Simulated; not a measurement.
**TiAl3: 6 runs along one coordinate**

System: TiAl3 (Amm2, 8 atoms in the cell).
Method: DFT PBEsol, scalar-relativistic, plane waves, PAW, PAW set soft_1, no spin polarisation.

The 6 runs differ only in the geometry, by a shift of atoms along one path in a fixed cell. The shift s is measured from run 4: Al6 moves along the Cartesian direction (0.00, −1.00, 0.00), and Al3, Al4 and Al5 with it in fixed proportion. The structure derives from a Materials Project entry.

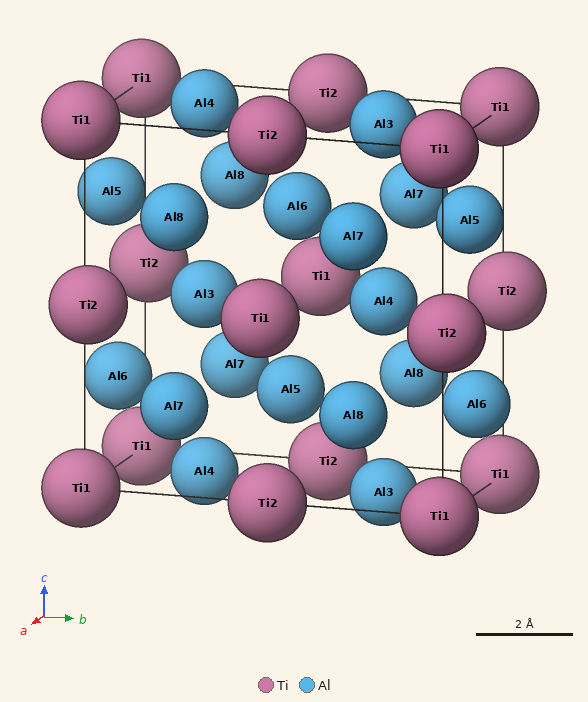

Figure 1. The structure of run 4 (spheres-only view of the cell 2 times as large as that of the calculation, set on its symmetry axes, seen slightly off an axis; atoms are numbered from 1 in the order of the input).

## Input of run 4
```yaml
crystal:
  lattice:
    - [-3.9479576782, 0.0, 0.0]
    - [0.0, 3.9479576782, 3.9479576782]
    - [0.0, 3.9479576782, -3.9479576782]
  atoms:
    - { symbol: Ti, position: [0.0, -0.01018248, -0.01018248] }
    - { symbol: Ti, position: [0.0, 0.51018248, 0.51018248] }
    - { symbol: Al, position: [0.5, 0.7407293839, 0.7592706161] }
    - { symbol: Al, position: [0.5, 0.2592706161, 0.2407293839] }
    - { symbol: Al, position: [0.5, 0.7407293839, 0.2407293839] }
    - { symbol: Al, position: [0.5, 0.2592706161, 0.7592706161] }
    - { symbol: Al, position: [1.0, 0.4931014824, 0.0068985176] }
    - { symbol: Al, position: [1.0, 0.0068985176, 0.4931014824] }
basis:
  ecutwfc: 520.0
kpoints:
  mp_grid: { grid: [10, 8, 8] }
hamiltonian:
  xc: pbesol
  pseudopotentials: { kind: paw, paw: { folder: soft_1 } }
scf:
  occupations: { method: gaussian, width: 0.15 }
output:
  forces: true
  stress: true
  eigenvalues: true
```

Command:
```bash
dft run input.yaml --threads 4 --pin off --max-ram 8192MiB --backend cpu --events-out ev --progress --plain --runs-dir out
```

Lattice vectors (Å) and fractional positions of run 4:
```
  -3.947958    0.000000    0.000000
   0.000000    3.947958    3.947958
   0.000000    3.947958   -3.947958
Ti  0.000000 -0.010182 -0.010182
Ti  0.000000  0.510182  0.510182
Al  0.500000  0.740729  0.759271
Al  0.500000  0.259271  0.240729
Al  0.500000  0.740729  0.240729
Al  0.500000  0.259271  0.759271
Al  1.000000  0.493101  0.006899
Al  1.000000  0.006899  0.493101
```

Run 3 differs from it as follows:
```diff
-    - { symbol: Al, position: [0.5, 0.7407293839, 0.7592706161] }
-    - { symbol: Al, position: [0.5, 0.2592706161, 0.2407293839] }
-    - { symbol: Al, position: [0.5, 0.7407293839, 0.2407293839] }
-    - { symbol: Al, position: [0.5, 0.2592706161, 0.7592706161] }
+    - { symbol: Al, position: [0.5, 0.7360940759, 0.7639059241] }
+    - { symbol: Al, position: [0.5, 0.2639059241, 0.2360940759] }
+    - { symbol: Al, position: [0.5, 0.7360940759, 0.2360940759] }
+    - { symbol: Al, position: [0.5, 0.2639059241, 0.7639059241] }
```

## Results, with one run withheld

| run | shift s of Al6 (Å) | free energy per atom, from the lowest run given (meV) | pressure (GPa) | force along the path (eV/Å) |
| --- | --- | --- | --- | --- |
| 1 | −0.1098 | 77.44 | 2.52 | 7.120 |
| 2 | −0.0732 | 48.73 | 1.67 | 5.465 |
| 3 | −0.0366 | ? | ? | ? |
| 4 | 0.0000 | 12.03 | 0.56 | 2.633 |
| 5 | 0.0366 | 3.01 | 0.29 | 1.314 |
| 6 | 0.0732 | 0.00 | 0.20 | 0.000 |

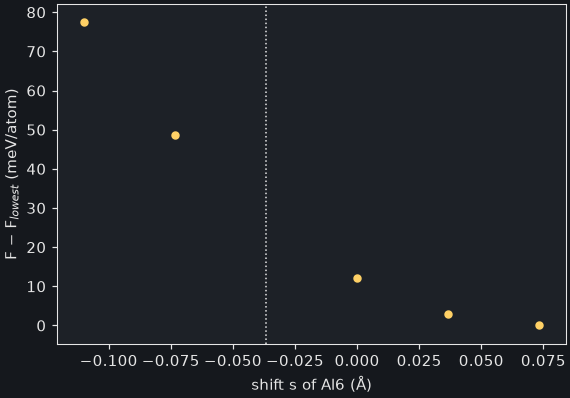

Figure 2. Free energy per atom of the runs given; the dotted line marks run 3.

What should run 3 give?

A cubic polynomial in the coordinate, fitted to the 5 runs given, misses them by at most 0.06 meV per atom. With x = s + 0.0146, it reads F = 17.228 − 394.53 x + 2372.3 x² − 1321.8 x³ (meV per atom). At run 3 it gives 27.07 meV per atom, and the run itself gives 27.16. The slope of the fit gives a force −dF/ds of 4.007 eV/Å along the path (summed over the atoms that move), and the printed forces give 3.992 eV/Å. The fit has no minimum inside this range.

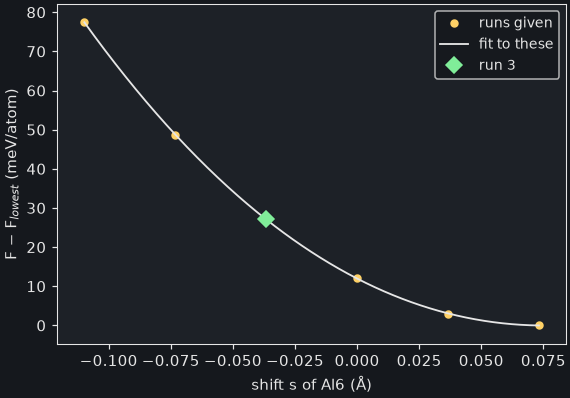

Figure 3. The fit and the withheld run.

## Output, shortened to warnings, some set-up lines, iterations and results (run 3)
```
Warning: [file] the record states the generating functional pbe (its physics header spells it `PBE`), which answers neither for hamiltonian.xc's functional nor for the pbesol family's — results may be inconsistent (PPs are generated against a specific XC)
Warning: [file] the record states the generating functional pbe (its physics header spells it `PBE`), which answers neither for hamiltonian.xc's functional nor for the pbesol family's — results may be inconsistent (PPs are generated against a specific XC)
Basis set: ecut = 520 eV, 3299 PW (Γ), exchange–correlation on 60×90×90 points (8 copies of the dense FFT grid, shifted against one another)
Symmetry: 4 space group operations
k-points: 126 of 640 (time reversal used)
Initial density: superposition of atomic densities (chi_scale 0.1, normalization cell, long waves kept (reshape's long-wave potential 0.00 eV rms))
[...]
SCF iter   1: F=—  HF=-8098.667872 eV  |F-HF|=—  |Δ(HF+E_count)|=         —  Δρ=3.18e-2  dr2=1.71e0  ethr=3.10e-3  ⟨swp⟩=6.3  Hψ=16346  notcnv=0
SCF iter   2: F=—  HF=-8098.221064 eV  |F-HF|=—  |Δ(HF+E_count)|=   4.47e-1  Δρ=1.99e-2  dr2=7.43e-1  ethr=3.10e-3  ⟨swp⟩=2.0  Hψ=5344  notcnv=0  defer=177
SCF iter   3: F=—  HF=-8097.884994 eV  |F-HF|=—  |Δ(HF+E_count)|=   3.36e-1  Δρ=2.15e-3  dr2=5.66e-3  ethr=1.77e-3  ⟨swp⟩=2.1  Hψ=5602  notcnv=0  defer=184
SCF iter   4: F=—  HF=-8097.882494 eV  |F-HF|=—  |Δ(HF+E_count)|=   2.50e-3  Δρ=5.57e-4  dr2=3.39e-4  ethr=1.35e-5  ⟨swp⟩=2.5  Hψ=5505  notcnv=0  defer=185
SCF iter   5: F=—  HF=-8097.882397 eV  |F-HF|=—  |Δ(HF+E_count)|=   9.68e-5  Δρ=7.26e-5  dr2=9.71e-6  ethr=8.07e-7  ⟨swp⟩=2.3  Hψ=5137  notcnv=0  defer=185
SCF iter   6: F=—  HF=-8097.882350 eV  |F-HF|=—  |Δ(HF+E_count)|=   4.67e-5  Δρ=1.46e-5  dr2=2.67e-7  ethr=2.31e-8  ⟨swp⟩=2.2  Hψ=4687  notcnv=0  defer=186
SCF iter   7: F=-8097.882350 eV  HF=-8097.882350 eV  |F-HF|=9.94e-9  |Δ(HF+E_count)|=   4.25e-8  Δρ=3.66e-6  dr2=1.27e-8  ethr=2.38e-10  ⟨swp⟩=10.0  Hψ=15124  notcnv=0
SCF 1 converged in 7 iterations: F = -8097.882350 eV  dr2 = 1.27e-8
SCF converged after 7 iterations
Free energy (F): -8097.882350 eV
Harris-Foulkes:  -8097.882350 eV  (|F-HF|=9.94e-9)
Internal energy: -8097.830722 eV  (E = F + TS)
E sigma→0 (E₀):  -8097.856536 eV
Entropy (-TS):   -0.051629 eV (-6.454 meV/atom)
Fermi energy:    10.397553 eV
--- Per-component energies (eV) ---
  E_band       = -292.406620
  E_kinetic    = 706.874472
  E_local      = -2486.626615  (includes V_loc(G=0)·N_el)
  E_nonlocal   = 188.676601
  E_hartree    = 1069.909588
  E_xc         = -459.054435
  E_vxc        = -471.366585  (∫ρ·V_xc dr)
  E_paw        = -4777.107822  (= ΣΔE_a)
  E_vpaw       = -369.788154  (= ΣTr[D̂ρ^β])
  E_aug_tail   = -0.000048  (compensation charges beyond the density's cutoff)
  E_ewald      = -2340.896065
  E_core_change = 0.393603  (= ΣΔE_core)
  E_smearing   = -0.051629  (= −TS)
  E_closure    = -0.000000  (closes the sum)
  Σ components = -8097.882350   (vs F -8097.882350, Δ=0.00e0)
--- Forces (eV/Å), atoms counted from 1 ---
  atom   1  Ti     0.00000000     0.42373248     0.03321253
  atom   2  Ti     0.00000000    -0.42373248     0.03321253
  atom   3  Al     0.00000000     0.00000000     0.95449621
  atom   4  Al     0.00000000     0.00000000    -1.04436784
  atom   5  Al     0.00000000     0.99681539    -0.01563494
  atom   6  Al     0.00000000    -0.99681539    -0.01563494
  atom   7  Al     0.00000000     0.00000000     0.18356865
  atom   8  Al     0.00000000     0.00000000    -0.12887110
  max |Σ_I F_I| component: 1.89e-5 eV/Å
--- Stress (GPa, compression-positive) ---
        0.474118       0.000000       0.000000
        0.000000       1.570179       0.000000
        0.000000       0.000000       1.004495
  P = ⅓ Tr σ = 1.0163 GPa (10.163 kbar)
```

Warnings of the run: the PAW datasets were made with another functional.

Time and hardware: 6 timed runs behind this (PBEsol single point; inputs of 8 atoms) took 9.6 to 16 s of wall time each (median 16 s), on 4 threads of Arm Neoverse V1. The hosts were shared with other jobs. The program was a development build.
